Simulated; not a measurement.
# Dielectric function and optical constants of NbC (Niobocarbide)

What colour and refractive index does NbC (Niobocarbide) have at this level of theory?

Calculated with an electronic-structure code; DFT, PBE, plane-wave PAW, default files, scalar-relativistic, independent-particle optical response without local fields.

### 1. The starting structure

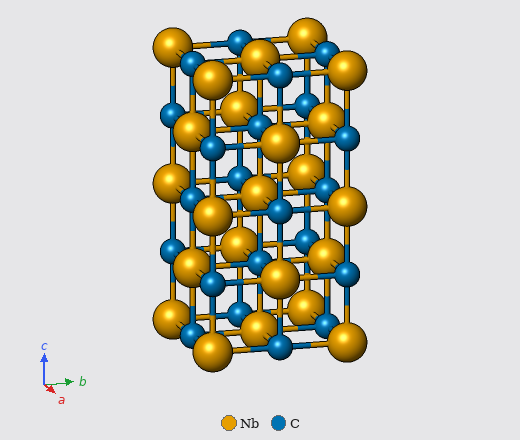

The cell as given, slightly off an axis (niobium orange, carbon blue). 1×1×2 cells are drawn. This picture shows the conventional cell, with its axes. Some periodic images of atoms are drawn too.

### 2. Ground state and bands

The self-consistent density comes first; it also tells whether there is a gap, which decides the occupations and the need for a Drude term.

This step: DFT, PBE, plane-wave PAW, default files, scalar-relativistic, ground state.

input.yaml reads:

```yaml
crystal:
  lattice:
    - [0.0, 2.23455, 2.23455]
    - [2.23455, 0.0, 2.23455]
    - [2.23455, 2.23455, 0.0]
  atoms:
    - { symbol: Nb, position: [0.0, 0.0, 0.0] }
    - { symbol: C, position: [0.5, 0.5, 0.5] }
kpoints:
  mp_grid: { grid: [9, 9, 9] }
  band_path:
    path:
      - [[0.0, 0.0, 0.0], [0.5, 0.0, 0.5], [0.5, 0.25, 0.75], [0.375, 0.375, 0.75], [0.0, 0.0, 0.0], [0.5, 0.5, 0.5], [0.625, 0.25, 0.625], [0.5, 0.25, 0.75], [0.5, 0.5, 0.5], [0.375, 0.375, 0.75]]
      - [[0.625, 0.25, 0.625], [0.5, 0.0, 0.5]]
    npoints: 6
scf:
  occupations: { method: fermi_dirac, width: 0.05 }
  n_extra_bands: 6
hamiltonian:
  xc: pbe
  pseudopotentials: { kind: paw }
output:
  forces: true
  stress: true
  populations: true
  write_bands: true
  write_density: true
  write_potential: true
  elf: true
  volumetric_format: npy
```

The run is started by

```sh
$ dft run input.yaml --threads 4 --pin off --max-ram 8192MiB --backend cpu --events-out ev --progress --plain --runs-dir out
```

Numbers of over 12 decimals in the logs are rounded to 6 here.

The log of the run:

```text
scf.n_extra_bands = 6 over 9 filled bands (N_el = 17.0): the run solves 15 bands
Engine: dft, x86_64-unknown-linux-gnu
Pseudopotentials: kind: paw
Pseudopotential: Nb, paw, valence charge 13, recommended cutoff 420 eV (normal), Nb.paw
Pseudopotential: C, paw, valence charge 4, recommended cutoff 420 eV (normal), C.paw
Functional definition: PBE
  parameter kappa = 0.804
  parameter beta = 0.066725
  exchange = pbe_x(kappa = kappa, mu = beta*pi^2/3)
  correlation = pbe_c(beta = beta)
Crystal: 2 atoms, lattice volume = 22.315 Å³
Basis set: ecut = 420 eV, 411 PW (Γ), exchange–correlation on 48×48×48 points (8 copies of the dense FFT grid, shifted against one another)
Bands: 15, of which v1, the nominal top of the filled ones, is band 9 counted from 1 (8 counted from 0)
Symmetry: 48 space group operations
Space group: Fm-3m (ITA 225), of the structure as read, at distance tolerance 2.8e-5 Å
k-points: 35 of 729
Non-local potential: Nb, projectors of the file, l = 0: 3, l = 1: 2, l = 2: 2, l = 3: 1
Non-local potential: C, projectors of the file, l = 0: 2, l = 1: 2, l = 2: 1
PAW form: soft (Blöchl's): semilocal exchange-correlation on the pseudo side does not see the compensation charge
PAW one-centre angular grid: Nb, 590 points (default); XC on 64 Gauss nodes
PAW one-centre angular grid: C, 110 points (default); XC on 64 Gauss nodes
Initial density: superposition of atomic densities (neutral atoms: chi_scale 0, normalization atom), corrected by the library's trained network
Initial wavefunctions: pseudopotential atomic-orbital guess
Functional: x = pbe(κ = 0.804, μ = 0.219515), c = pbe(β = 0.066725)
SCF iter   1: F=—  HF=-4804.307677 eV  |F-HF|=—  |Δ(HF+E_count)|=         —  Δρ=3.58e-3  dr2=3.16e-3  ethr=1.77e-3  ⟨swp⟩=5.2  Hψ=2880  notcnv=0  defer=1
preconditioner: auto → none  [metal: Δε(μ)=0.027 eV  Ē_g=11.760 eV  σ=0.050 eV  W_gap=0.13  n_scr=8 (ndim 8)  ℏωp=23.6 eV  f_vac=0.000  D(μ)=1.86/eV (n_scr^D=14)  sad-step TF]
SCF iter   2: F=—  HF=-4804.307195 eV  |F-HF|=—  |Δ(HF+E_count)|=   4.83e-4  Δρ=2.61e-3  dr2=1.83e-3  ethr=1.86e-5  ⟨swp⟩=1.3  Hψ=827  notcnv=0  defer=1
SCF iter   3: F=—  HF=-4804.306887 eV  |F-HF|=—  |Δ(HF+E_count)|=   3.07e-4  Δρ=3.11e-4  dr2=2.19e-5  ethr=1.08e-5  ⟨swp⟩=1.6  Hψ=531  notcnv=0  defer=1
SCF iter   4: F=—  HF=-4804.306884 eV  |F-HF|=—  |Δ(HF+E_count)|=   3.66e-6  Δρ=1.03e-4  dr2=1.75e-6  ethr=1.29e-7  ⟨swp⟩=2.1  Hψ=755  notcnv=0  defer=1
SCF iter   5: F=—  HF=-4804.306883 eV  |F-HF|=—  |Δ(HF+E_count)|=   6.07e-7  Δρ=2.51e-5  dr2=1.07e-7  ethr=1.03e-8  ⟨swp⟩=3.0  Hψ=787  notcnv=0  defer=1
SCF iter   6: F=-4804.306883 eV  HF=-4804.306883 eV  |F-HF|=9.43e-10  |Δ(HF+E_count)|=   4.23e-9  Δρ=2.43e-6  dr2=1.32e-9  ethr=5.88e-10  ⟨swp⟩=9.6  Hψ=2905  notcnv=0
SCF 1 converged in 6 iterations: F = -4804.306883 eV  dr2 = 1.32e-9
  greatest PAW one-centre occupation: 0.998 electrons in one spin orbital (limit 2), on the Nb atom at site 0 (counted from 0), in its partial waves of l = 0
NSCF: frozen V_eff on 62 k-points
SCF converged after 6 iterations
Free energy (F): -4804.306883 eV
Harris-Foulkes:  -4804.306883 eV  (|F-HF|=9.43e-10)
Internal energy: -4804.293863 eV  (E = F + TS)
E sigma→0 (E₀):  -4804.300373 eV
Entropy (-TS):   -0.013020 eV (-6.510 meV/atom)
Fermi energy:    18.781725 eV
--- Per-component energies (eV) ---
  E_band       = -32.707349
  E_kinetic    = 484.760022
  E_local      = -700.461099  (includes V_loc(G=0)·N_el)
  E_nonlocal   = 143.866034
  E_hartree    = 213.204680
  E_xc         = -225.262005
  E_vxc        = -274.781246  (∫ρ·V_xc dr)
  E_paw        = -3171.351851  (= ΣΔE_a)
  E_vpaw       = -112.500551  (= ΣTr[D̂ρ^β])
  E_aug_tail   = 0.000013  (compensation charges beyond the density's cutoff)
  E_ewald      = -1549.049658
  E_smearing   = -0.013020  (= −TS)
  E_closure    = 0.000000  (closes the sum)
  Σ components = -4804.306883   (vs F -4804.306883, Δ=0.00e0)
--- Forces (eV/Å), atoms counted from 1 ---
  atom   1  Nb    -0.00000000     0.00000000     0.00000000
  atom   2  C      0.00000000    -0.00000000    -0.00000000
  max |Σ_I F_I| component: 6.25e-30 eV/Å
--- Stress (GPa, compression-positive) ---
        3.369854      -0.000000       0.000000
        0.000000       3.369854       0.000000
        0.000000      -0.000000       3.369854
  P = ⅓ Tr σ = 3.3699 GPa (33.699 kbar)
--- Band table (eV; the first three rows and the last of 35) ---
  k-point 0: bands = [... 5 lower, 17.4983, 17.4983, 17.4983, 18.5653, 18.5653, 18.5653, 19.1635, 19.1635, ... 2 higher]
  k-point 1: bands = [... 5 lower, 16.3514, 16.7210, 16.7210, 18.0275, 18.0275, 19.1389, 21.0920, 21.0920, ... 2 higher]
  k-point 2: bands = [... 5 lower, 14.5750, 15.2789, 15.2789, 18.7791, 18.7791, 19.7761, 23.5051, 23.5051, ... 2 higher]
  k-point 34: bands = [... 5 lower, 13.8322, 14.3889, 14.6463, 19.8506, 20.6863, 22.1045, 23.7684, 24.8173, ... 2 higher]
--- Löwdin populations: 2 sites ---
  site symbol       q [e]
     0     Nb     12.3132
     1      C      4.6403
  spilling = 0.002731 (of n_electrons = 17.000000)
```

Wall time 5.6 s (4 threads of Intel Xeon Platinum 8488C (Sapphire Rapids), shared host); peak memory 0.42 GiB; 2.6 s of CPU time.

In the SCF lines HF is the Harris–Foulkes energy and dr2 the Hartree energy of the density residual, in eV; the loop may stop once dr2 is under the threshold and the program's other checks hold. Hψ counts applications of the Hamiltonian.

This step gave:

```
free energy         : -4804.3069 eV
Fermi energy        : 18.78 eV
electrons           : 17
symmetry operations : 48
pressure            : 3.370 GPa
volume              : 22.32 Å³
gap on the path     : 0 eV
```

There are states at the Fermi level within the smearing, so the occupations stay smeared and the carriers get a Drude term. The cell is left with a pressure of 3.4 GPa, as it stands unrelaxed at this level.

The electronic bands at the labelled points (eV, zero at the Fermi level; # counts the bands kept):

| point | #1 | #2 | #3 | #4 | #5 | #6 | #7 | #8 |
| --- | --- | --- | --- | --- | --- | --- | --- | --- |
| Γ | -13.42 | -1.28 | -1.28 | -1.28 | -0.22 | -0.22 | -0.22 | 0.38 |
| X | -12.10 | -4.15 | -3.83 | -1.30 | -1.30 | 2.02 | 3.26 | 3.26 |
| W | -11.28 | -4.62 | -4.36 | -4.36 | 1.56 | 1.56 | 3.27 | 5.23 |
| K | -11.37 | -5.13 | -4.20 | -3.48 | -0.29 | 2.52 | 3.45 | 5.60 |
| Γ | -13.42 | -1.28 | -1.28 | -1.28 | -0.22 | -0.22 | -0.22 | 0.38 |
| L | -9.77 | -7.54 | -5.11 | -5.11 | 2.17 | 2.17 | 3.59 | 5.80 |
| U | -11.37 | -5.13 | -4.20 | -3.48 | -0.29 | 2.52 | 3.45 | 5.60 |
| W | -11.28 | -4.62 | -4.36 | -4.36 | 1.56 | 1.56 | 3.27 | 5.23 |
| L | -9.77 | -7.54 | -5.11 | -5.11 | 2.17 | 2.17 | 3.59 | 5.80 |
| K | -11.37 | -5.13 | -4.20 | -3.48 | -0.29 | 2.52 | 3.45 | 5.60 |
| jump to U | -11.37 | -5.13 | -4.20 | -3.48 | -0.29 | 2.52 | 3.45 | 5.60 |
| X | -12.10 | -4.15 | -3.83 | -1.30 | -1.30 | 2.02 | 3.26 | 3.26 |

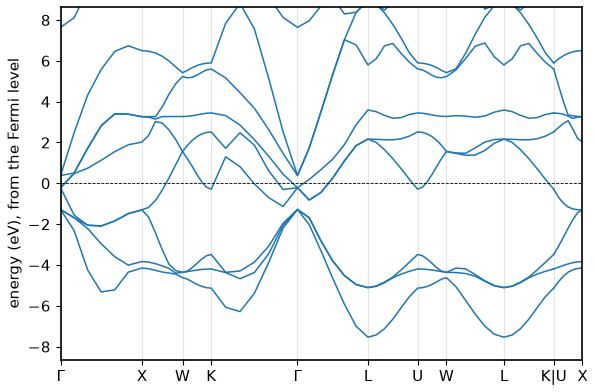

Electronic bands along the path.

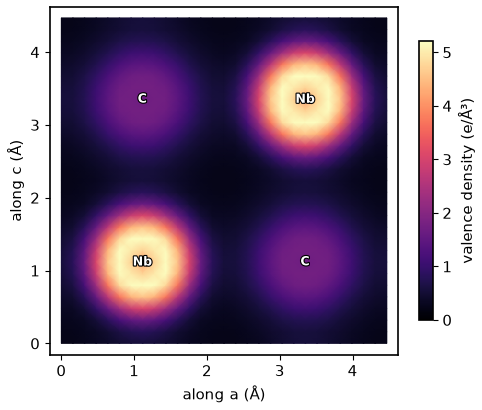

Valence density in the ac plane of the conventional cell at fractional y = 0.000, with atoms of Nb and C within 0.2 Å of it. It is the smooth field of the valence electrons, not physical close to the nuclei. The map starts off the cell's origin, so that atoms lie inside it.

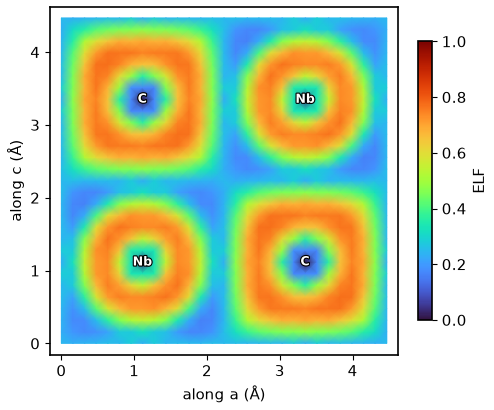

ELF in the ac plane of the conventional cell at fractional y = 0.000, with atoms of Nb and C within 0.2 Å of it. It is the smooth field of the valence electrons, not physical close to the nuclei. The map starts off the cell's origin, so that atoms lie inside it.

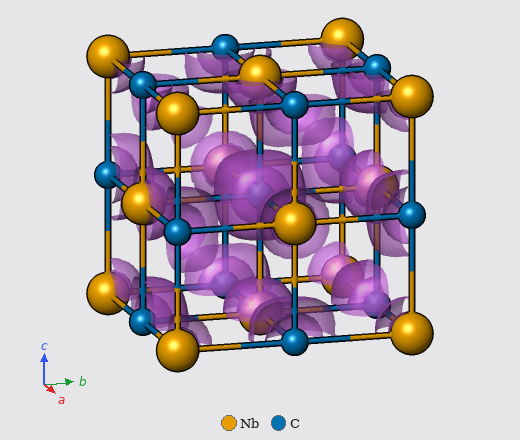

Surface of ELF = 0.7.

### 3. Spectrum

The spectrum is a sum over vertical transitions between filled and empty bands at the fixed density, so many empty bands are needed.

This step: DFT, PBE, plane-wave PAW, default files, scalar-relativistic, independent-particle optical response without local fields.

input.yaml, the sections that differ from step 2:

```yaml
kpoints:
  mp_grid: { grid: [11, 11, 11] }
scf:
  occupations: { method: fermi_dirac, width: 0.05 }
output:
  optics:
    e_range: [0, 20]
    de: 0.05
    sigma: 0.1
    drude_damping: 0.03
    nscf_kmesh: { grid: [14, 14, 14] }
    bands: { spectra_wanted_up_to: 20 }
# crystal, hamiltonian: as in step 2
```

The log of the run:

```text
[...]
Crystal: 2 atoms, lattice volume = 22.315 Å³
Basis set: ecut = 420 eV, 411 PW (Γ)
Bands: 13, of which v1, the nominal top of the filled ones, is band 9 counted from 1 (8 counted from 0)
Symmetry: 48 space group operations
[...]
k-points: 56 of 1331
[...]
SCF iter   1: F=—  HF=-4804.316733 eV  |F-HF|=—  |Δ(HF+E_count)|=         —  Δρ=4.09e-3  dr2=4.62e-3  ethr=1.77e-3  ⟨swp⟩=5.1  Hψ=8628  notcnv=0  defer=10
automatic band count: the SCF goes on with 17 bands, as 13 were too few: the levels above may hold too much charge
[...]
SCF iter   2: F=—  HF=-4804.316158 eV  |F-HF|=—  |Δ(HF+E_count)|=   5.75e-4  Δρ=3.03e-3  dr2=2.67e-3  ethr=2.72e-5  ⟨swp⟩=1.1  Hψ=1425  notcnv=0  defer=47
[...]
SCF iter   7: F=-4804.315623 eV  HF=-4804.315623 eV  |F-HF|=1.82e-12  |Δ(HF+E_count)|=  6.73e-11  Δρ=2.28e-7  dr2=6.23e-12  ethr=1.00e-12  ⟨swp⟩=5.2  Hψ=3673  notcnv=0
SCF 1 converged in 7 iterations: F = -4804.315623 eV  dr2 = 6.23e-12
[...]
NSCF: frozen V_eff on 104 k-points
output.optics: what the bands over the 23 summed would add to eps1, eps2 and the energy-loss function is held between a lower and an upper bound (6 Lanczos steps). eps1, eps2 and their loss function (loss_summed_bands) are given on every row as the summed bands alone make them. Along an axis, on a row where the two bounds hold the loss function to about 1 % of the greater of itself and 0.5 % of |1/eps|, its cell (loss_completed) is given, with the completed eps1 and eps2 that it is formed of (a cell that is left empty reads nan in the table and null in the record). The two bounds hold it so along every axis on all 400 rows up to 20.000 eV. [rest of the remark cut]
SCF converged after 7 iterations
Free energy (F): -4804.315623 eV
[...]
Internal energy: -4804.310348 eV  (E = F + TS)
E sigma→0 (E₀):  -4804.312985 eV
Entropy (-TS):   -0.005275 eV (-2.637 meV/atom)
Fermi energy:    18.899688 eV
[...]
--- Band table (eV; the first three rows and the last of 56) ---
  k-point 0: bands = [... 5 lower, 17.4935, 17.4935, 17.4935, 18.5732, 18.5732, 18.5732, 19.1581, 19.1581, ... 4 higher]
  k-point 1: bands = [... 5 lower, 16.6477, 16.9983, 16.9983, 17.9678, 17.9678, 19.0208, 20.6711, 20.6711, ... 4 higher]
  k-point 2: bands = [... 5 lower, 15.2322, 15.7652, 15.7652, 18.4400, 18.4400, 19.5373, 22.6192, 22.6192, ... 4 higher]
  k-point 55: bands = [... 5 lower, 13.8671, 14.4546, 14.6045, 19.9159, 20.6174, 22.0871, 24.1886, 24.3084, ... 4 higher]
```

Wall time 8 s (4 threads); peak memory 1.1 GiB.

Read-outs, printed or worked out from the files:

- main peak of the optical conductivity above 1 eV, first axis: 7.685 eV
- Drude plasma energy, first axis: 7.494 eV
- bands summed: 23
- spectra valid up to: 26.89 eV
- program's estimate of the k-sum error in Im epsilon: 0.14 %
- electrons in the f-sum: 14.03

The Im ε, any direction has structure finer than the step of the table below, so its rows give means over 1 eV, whole bins alone (the curve runs from 0.3 to 20 eV). Peaks (eV: height): 3.5: 20.7, 4.3: 16.5, 7.7: 17.7, 11.6: 5.78.

Table of Im ε, any direction by photon energy; means over each step:

| photon energy (eV) | Im ε, any direction |
| --- | --- |
| 1 | 17.4 |
| 2 | 9.80 |
| 3 | 11.8 |
| 4 | 16.2 |
| 5 | 13.1 |
| 6 | 11.8 |
| 7 | 7.84 |
| 8 | 8.33 |
| 9 | 4.21 |
| 10 | 4.64 |
| 11 | 3.67 |
| 12 | 3.67 |
| 13 | 2.69 |
| 14 | 2.49 |
| 15 | 1.45 |
| 16 | 1.02 |
| 17 | 1.21 |
| 18 | 1.77 |
| 19 | 1.29 |

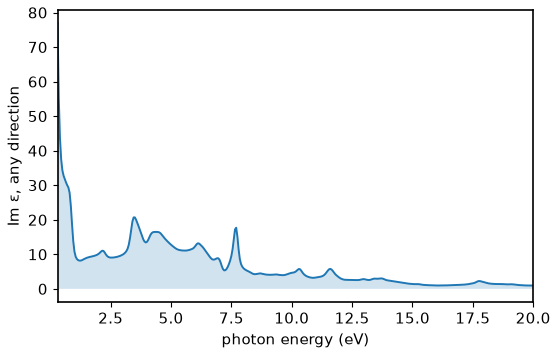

Im ε, any direction, plotted against photon energy.

The Re ε, any direction by photon energy:

| photon energy (eV) | Re ε, any direction |
| --- | --- |
| 1 | -48.3 |
| 2 | 0.459 |
| 3 | 8.63 |
| 4 | 4.42 |
| 5 | -0.913 |
| 6 | 0.469 |
| 7 | -3.36 |
| 8 | -6.38 |
| 9 | -2.25 |
| 10 | -0.928 |
| 11 | -1.16 |
| 12 | -2.87 |
| 13 | -1.43 |
| 14 | -1.91 |
| 15 | -1.47 |
| 16 | -0.769 |
| 17 | -0.0894 |
| 18 | -0.745 |
| 19 | -0.587 |
| 20 | -0.522 |

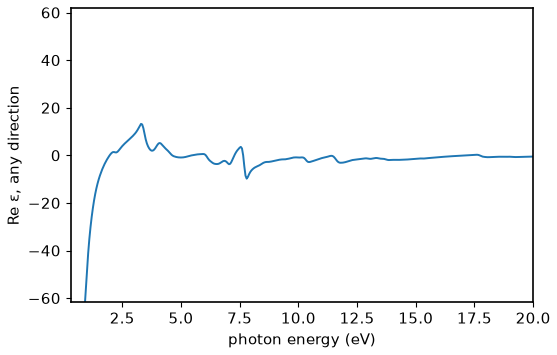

Re ε, any direction against photon energy. Below 1 eV the curve runs off the scale.

The reflectivity at normal incidence, any direction has structure finer than the step of the table below, so its rows give means over 1 eV, whole bins alone (the curve runs from 0.3 to 20 eV). Peaks (eV: height): 6.5: 51.6, 7.8: 67.6, 10.5: 47.8, 11.9: 51.9, 14.8: 49.3, 19.4: 35.1.

Reflectivity at normal incidence, any direction against photon energy; means over each step:

| photon energy (eV) | reflectivity at normal incidence, any direction (%) |
| --- | --- |
| 1 | 89.8 |
| 2 | 46.0 |
| 3 | 38.8 |
| 4 | 46.9 |
| 5 | 47.3 |
| 6 | 46.7 |
| 7 | 44.1 |
| 8 | 57.5 |
| 9 | 44.0 |
| 10 | 37.8 |
| 11 | 37.0 |
| 12 | 46.9 |
| 13 | 37.9 |
| 14 | 44.4 |
| 15 | 48.1 |
| 16 | 38.5 |
| 17 | 19.8 |
| 18 | 27.1 |
| 19 | 32.0 |

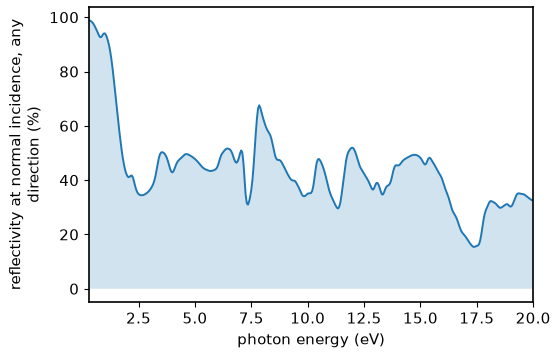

Reflectivity at normal incidence, any direction, plotted against photon energy.

Table of refractive index n and extinction k by photon energy:

| photon energy (eV) | n | k |
| --- | --- | --- |
| 1 | 0.773 | 6.99 |
| 2 | 2.30 | 2.20 |
| 3 | 3.30 | 1.50 |
| 4 | 3.06 | 2.22 |
| 5 | 2.44 | 2.62 |
| 6 | 2.53 | 2.44 |
| 7 | 1.71 | 2.51 |
| 8 | 1.09 | 2.75 |
| 9 | 1.10 | 1.86 |
| 10 | 1.38 | 1.68 |
| 11 | 1.08 | 1.52 |
| 12 | 0.829 | 1.89 |
| 13 | 0.929 | 1.51 |
| 14 | 0.768 | 1.58 |
| 15 | 0.530 | 1.32 |
| 16 | 0.487 | 1.00 |
| 17 | 0.739 | 0.797 |
| 18 | 0.792 | 1.17 |
| 19 | 0.654 | 1.01 |
| 20 | 0.533 | 0.898 |

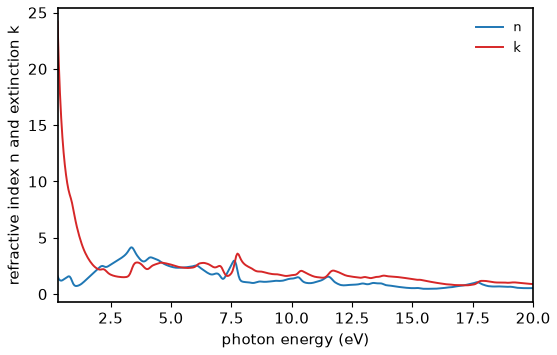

Refractive index n and extinction k against photon energy.

Loss function −Im 1/ε at q → 0, any direction against energy loss; read off at these points:

| energy loss (eV) | loss function −Im 1/ε at q → 0, any direction |
| --- | --- |
| 1.0 | 0.00442 |
| 2.0 | 0.0984 |
| 3.0 | 0.0573 |
| 4.0 | 0.0666 |
| 5.0 | 0.0779 |
| 6.0 | 0.0809 |
| 7.0 | 0.101 |
| 7.2 | 0.171 |
| 8.0 | 0.0782 |
| 9.0 | 0.188 |
| 9.7 | 0.231 |
| 10.0 | 0.207 |
| 11.0 | 0.271 |
| 12.0 | 0.174 |
| 13.0 | 0.283 |
| 13.2 | 0.311 |
| 14.0 | 0.255 |
| 15.0 | 0.340 |
| 16.0 | 0.632 |
| 16.8 | 0.892 |
| 17.0 | 0.845 |
| 18.0 | 0.464 |
| 19.0 | 0.633 |
| 20.0 | 0.805 |

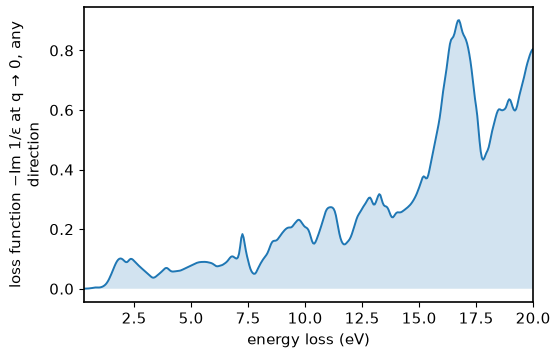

Loss function −Im 1/ε at q → 0, any direction against energy loss.

From ε follow the optical constants at some laser and lamp lines:

| wavelength (nm) | n | k | R (%) | 1/α |
| --- | --- | --- | --- | --- |
| 1064 | 0.77 | 5.421 | 90.5 | 16 nm |
| 800 | 1.40 | 3.239 | 65.5 | 20 nm |
| 532 | 2.42 | 2.007 | 38.5 | 21 nm |
| 450 | 2.96 | 1.564 | 34.7 | 23 nm |
| 405 | 3.41 | 1.503 | 37.1 | 21 nm |
| 308 | 3.11 | 2.227 | 43.1 | 11 nm |
| 193 | 2.01 | 2.747 | 51.6 | 5.6 nm |

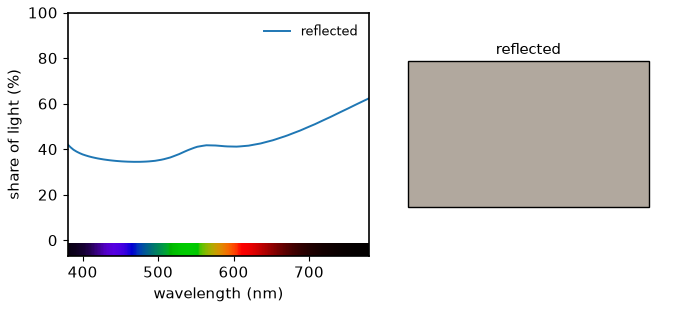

Light reflected across the visible range, with the colour that it makes of daylight (sRGB).

A polished face would reflect 40 % of daylight and look faintly yellow (CIE x = 0.330, y = 0.343 under D65).

### 4. Outcome

```
gap on the path                                              : 0 eV
main peak of the optical conductivity above 1 eV, first axis : 7.68 eV
Drude plasma energy, first axis                              : 7.49 eV
```

**Reading.** At this level (PBE, independent particles) NbC is a metal with a Drude plasma energy of 7.5 eV; it reflects 41 % at 550 nm. Along x the bare Drude plasma energy is 7.5 eV; Re ε first rises through zero at 1.97 eV, far lower, because interband transitions screen the carriers. Im ε is 10.0 there, so the loss peak at that energy is weak. A polished face would reflect 40 % of daylight and look faintly yellow (CIE x = 0.330, y = 0.343 under D65). In the base run ε includes the program's bounded estimate of what the bands above those summed add. The carriers' damping of 0.03 eV is typed, not computed; at 0.8 eV the carriers give 12 % of Im ε along the first axis; the rest comes from the sum over bands, which at low energy also holds close bands and the noise of the mesh. The Fermi-Dirac width of 0.05 eV acts as an electron temperature of 580 K in the carriers' term.

[Logs are printed without paths, hosts, clocks, repeated set-up lines and the standing remarks that a program may print on its own settings, such as how far it seeks lower states.]

[Hosts, paths, dates, database ids (printed as entryN), source tags and the programs' standing remarks are cut or masked in the printed files.]
